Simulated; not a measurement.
**Single-point calculation, with input and output: LaZn2**

- system: LaZn2 (6 atoms in the cell)
- method: DFT PBE, scalar-relativistic, plane waves, PAW, no spin polarisation

The structure derives from an entry of the Crystallography Open Database. Figures and captions count atoms from 1; the log counts them from 0 in places.

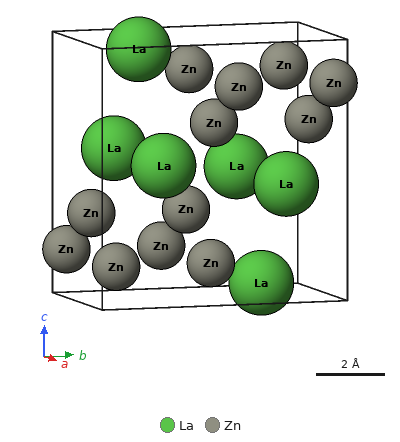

*The structure (spheres-only view of the cell 2 times as large as that of the calculation, set on its symmetry axes, seen slightly off an axis). An atom can appear more than once, as a periodic image.*

**The input**
```yaml
crystal:
  lattice:
    - [-2.3462692, 3.82014966, 3.88737225]
    - [2.3462692, -3.82014966, 3.88737225]
    - [2.3462692, 3.82014966, -3.88737225]
  atoms:
    - { symbol: La, position: [0.794, 0.544, 0.25] }
    - { symbol: La, position: [0.206, 0.456, 0.75] }
    - { symbol: Zn, position: [0.221, 0.164, 0.057] }
    - { symbol: Zn, position: [0.607, 0.164, 0.443] }
    - { symbol: Zn, position: [0.779, 0.836, 0.943] }
    - { symbol: Zn, position: [0.393, 0.836, 0.557] }
basis:
  ecutwfc: 420
kpoints:
  mp_grid: { grid: [4, 4, 4] }
hamiltonian:
  xc: pbe
scf:
  occupations: { method: gaussian, width: 0.1 }
output:
  forces: true
  stress: true
  eigenvalues: true
```

Run on 8 threads of AMD EPYC (Zen 3), 32 GiB of memory available, shared host.

Command:
```bash
dft run input.yaml --threads 8 --pin off --max-ram 14336MiB --backend cpu --events-out ev --progress --plain --runs-dir out
```

**What the program printed**
```
Engine: dft, x86_64-unknown-linux-gnu
Pseudopotentials: kind: paw
Pseudopotential: La, paw, valence charge 11, recommended cutoff 420 eV (normal), La.paw
Pseudopotential: Zn, paw, valence charge 12, recommended cutoff 420 eV (normal), Zn.paw
Functional definition: PBE
  parameter kappa = 0.804
  parameter beta = 0.06672455060314922
  exchange = pbe_x(kappa = kappa, mu = beta*pi^2/3)
  correlation = pbe_c(beta = beta)
Crystal: 6 atoms, lattice volume = 139.372 Å³
Basis set: ecut = 420 eV, 2691 PW (Γ), exchange–correlation on 80×80×80 points (8 copies of the dense FFT grid, shifted against one another)
Bands: 42, of which v1, the nominal top of the filled ones, is band 35 counted from 1 (34 counted from 0)
Symmetry: 8 space group operations
Space group: Imma (ITA 74), of the structure as read, at distance tolerance 5.2e-5 Å
k-points: 18 of 64
Non-local potential: La, projectors of the file, l = 0: 3, l = 1: 2, l = 2: 2, l = 3: 3
Non-local potential: Zn, projectors of the file, l = 0: 2, l = 1: 2, l = 2: 3, l = 3: 1
PAW form: soft (Blöchl's): semilocal exchange-correlation on the pseudo side does not see the compensation charge
PAW one-centre angular grid: La, 590 points (default); XC on 64 Gauss nodes
PAW one-centre angular grid: Zn, 590 points (default); XC on 64 Gauss nodes
Initial density: superposition of atomic densities (neutral atoms: chi_scale 0, normalization atom), corrected by the library's trained network
Initial wavefunctions: pseudopotential atomic-orbital guess
Functional: x = pbe(κ = 0.804, μ = 0.2195149727645171), c = pbe(β = 0.06672455060314922)
SCF iter   1: F=—  HF=-25778.492151 eV  |F-HF|=—  |Δ(HF+E_count)|=         —  Δρ=2.71e-3  dr2=2.52e-2  ethr=1.77e-3  ⟨swp⟩=10.1  Hψ=4563  notcnv=0
preconditioner: auto → Kerker (q_TF=auto, 2.432 Å⁻¹)  [metal: Δε(μ)=0.070 eV  Ē_g=8.899 eV  σ=0.100 eV  W_gap=0.35  n_scr=36 (ndim 8)  ℏωp=25.6 eV  f_vac=0.000  D(μ)=5.05/eV (n_scr^D=40)]
SCF iter   2: F=—  HF=-25778.489731 eV  |F-HF|=—  |Δ(HF+E_count)|=   2.42e-3  Δρ=1.78e-3  dr2=1.14e-2  ethr=3.59e-5  ⟨swp⟩=1.9  Hψ=1085  notcnv=0
SCF iter   3: F=—  HF=-25778.488911 eV  |F-HF|=—  |Δ(HF+E_count)|=   8.20e-4  Δρ=1.50e-3  dr2=2.32e-3  ethr=1.63e-5  ⟨swp⟩=2.1  Hψ=1256  notcnv=0  defer=6
SCF iter   4: F=—  HF=-25778.487741 eV  |F-HF|=—  |Δ(HF+E_count)|=   1.17e-3  Δρ=3.13e-4  dr2=1.24e-4  ethr=3.32e-6  ⟨swp⟩=2.0  Hψ=1228  notcnv=0
SCF iter   5: F=—  HF=-25778.487761 eV  |F-HF|=—  |Δ(HF+E_count)|=   1.94e-5  Δρ=8.33e-5  dr2=1.17e-5  ethr=1.77e-7  ⟨swp⟩=2.0  Hψ=1351  notcnv=0
SCF iter   6: F=—  HF=-25778.487762 eV  |F-HF|=—  |Δ(HF+E_count)|=   1.17e-6  Δρ=3.33e-5  dr2=1.70e-6  ethr=1.67e-8  ⟨swp⟩=2.0  Hψ=1343  notcnv=0
SCF iter   7: F=—  HF=-25778.487762 eV  |F-HF|=—  |Δ(HF+E_count)|=   4.29e-7  Δρ=8.81e-6  dr2=1.12e-7  ethr=2.42e-9  ⟨swp⟩=2.1  Hψ=1365  notcnv=0
SCF iter   8: F=-25778.487762 eV  HF=-25778.487762 eV  |F-HF|=1.96e-10  |Δ(HF+E_count)|=   1.24e-8  Δρ=1.66e-6  dr2=4.97e-9  ethr=1.43e-10  ⟨swp⟩=12.7  Hψ=3617  notcnv=0
SCF 1 converged in 8 iterations: F = -25778.487762 eV  dr2 = 4.97e-9
  greatest PAW one-centre occupation: 0.980 electrons in one spin orbital (limit 2), on the Zn atom at site 5 (counted from 0), in its partial waves of l = 2
SCF converged after 8 iterations
Free energy (F): -25778.487762 eV
Harris-Foulkes:  -25778.487762 eV  (|F-HF|=1.96e-10)
Internal energy: -25778.461049 eV  (E = F + TS)
E sigma→0 (E₀):  -25778.474406 eV
Entropy (-TS):   -0.026713 eV (-4.452 meV/atom)
Fermi energy:    10.362981 eV
--- Per-component energies (eV) ---
  E_band       = 83.964985
  E_kinetic    = 905.642658
  E_local      = -7796.724061  (includes V_loc(G=0)·N_el)
  E_nonlocal   = 2626.597384
  E_hartree    = 3268.750181
  E_xc         = -828.809657
  E_vxc        = -504.323091  (∫ρ·V_xc dr)
  E_paw        = -18126.338208  (= ΣΔE_a)
  E_vpaw       = -1684.724502  (= ΣTr[D̂ρ^β])
  E_aug_tail   = -0.001434  (compensation charges beyond the density's cutoff)
  E_ewald      = -5827.577911
  E_smearing   = -0.026713  (= −TS)
  E_closure    = -0.000000  (closes the sum)
  Σ components = -25778.487762   (vs F -25778.487762, Δ=0.00e0)
--- Forces (eV/Å), atoms counted from 1 ---
  atom   1  La     0.00000000     0.00000000    -0.30430011
  atom   2  La     0.00000000     0.00000000     0.30430011
  atom   3  Zn     0.00000000     0.13391743     0.03969964
  atom   4  Zn     0.00000000    -0.13391743     0.03969964
  atom   5  Zn     0.00000000    -0.13391743    -0.03969964
  atom   6  Zn     0.00000000     0.13391743    -0.03969964
  max |Σ_I F_I| component: 4.16e-17 eV/Å
--- Stress (GPa, compression-positive) ---
       -1.697942       0.000000       0.000000
        0.000000      -1.635927       0.000000
        0.000000       0.000000      -1.851674
  P = ⅓ Tr σ = -1.7285 GPa (-17.285 kbar)
--- Band table (eV; the first three rows and the last of 18) ---
  k-point 0: bands = ["-22.4544", "-22.3748", "-6.3965", "-6.3443", "-6.1177", "-6.0807", "-6.0537", "-5.8989", "3.0284", "3.1847", "3.2209", "3.2535", "3.2692", "3.2746", "3.3042", "3.3337", "3.3602", "3.4050", "3.4584", "3.4666", "3.5043", "3.5306", "3.5328", "3.5818", "3.6055", "3.6518", "3.7557", "3.7765", "3.7916", "6.0716", "8.0879", "8.9382", "9.2068", "9.4533", "9.5167", "9.9793", "10.8850", "11.2504", "12.0281", "12.0495", "12.0564", "12.0633"]
  k-point 1: bands = ["-22.4404", "-22.3843", "-6.3389", "-6.3308", "-6.2192", "-6.1071", "-6.0510", "-5.9688", "3.1303", "3.1404", "3.2097", "3.2383", "3.2551", "3.2557", "3.2779", "3.3598", "3.3810", "3.4231", "3.4596", "3.4840", "3.5637", "3.6002", "3.6197", "3.6480", "3.6516", "3.7066", "3.7662", "3.8562", "4.0311", "6.3589", "6.6880", "8.2353", "9.7573", "9.8661", "10.0355", "10.2615", "10.8441", "11.4606", "11.6347", "11.8965", "12.0740", "12.0902"]
  k-point 2: bands = ["-22.4101", "-22.4101", "-6.3273", "-6.3273", "-6.1723", "-6.1723", "-6.0678", "-6.0678", "3.1089", "3.1089", "3.2131", "3.2131", "3.2344", "3.2344", "3.3008", "3.3008", "3.4405", "3.4405", "3.4498", "3.4498", "3.5679", "3.5679", "3.6671", "3.6671", "3.6903", "3.6903", "3.8427", "3.8427", "5.5231", "5.5231", "7.2742", "7.2742", "9.3032", "9.3032", "10.3403", "10.3403", "10.8115", "10.8115", "11.9709", "11.9709", "12.0803", "12.0803"]
  k-point 17: bands = ["-22.4185", "-22.4093", "-6.4959", "-6.4350", "-6.1882", "-6.0336", "-5.9820", "-5.8409", "3.1265", "3.1742", "3.1878", "3.2281", "3.2356", "3.2803", "3.2957", "3.3488", "3.3518", "3.3589", "3.4309", "3.4717", "3.5581", "3.5894", "3.6152", "3.6178", "3.6648", "3.7092", "3.7586", "3.7593", "5.3845", "5.8422", "5.9662", "7.9856", "9.9598", "10.1932", "11.2405", "11.2419", "11.4146", "11.4569", "11.6087", "11.6242", "11.7340", "11.8927"]
```

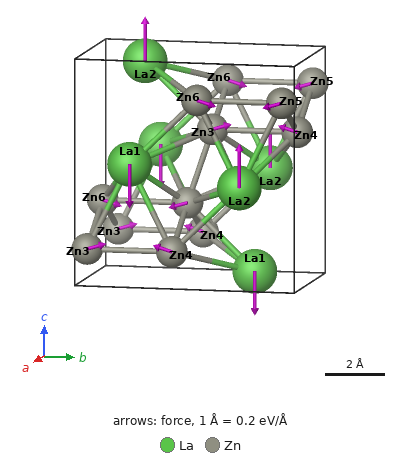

*Forces on the atoms as pink arrows (ball-and-stick view of the cell 2 times as large as that of the calculation, set on its symmetry axes, seen slightly off an axis; atoms are numbered from 1 in the order of the input).*

The largest act on La1, La2 (0.30 eV/Å); all 4 Zn atoms (0.14 eV/Å). The geometry is not a stationary point of this energy.

**Key numbers**

| quantity | value |
| --- | --- |
| outcome | converged |
| space group (tolerance 0.01 Å) | Imma (74) |
| electrons treated | 70 |
| free energy | −25778.4878 eV |
| Fermi energy | 10.363 eV |
| gap on the k-point mesh | none (metallic) |
| pressure | −1.73 GPa |
| largest force (length of the vector) | 0.304 eV/Å |
| wall time | 1.2 s (CPU time 7.4 s) |
| peak memory | 0.72 GiB |
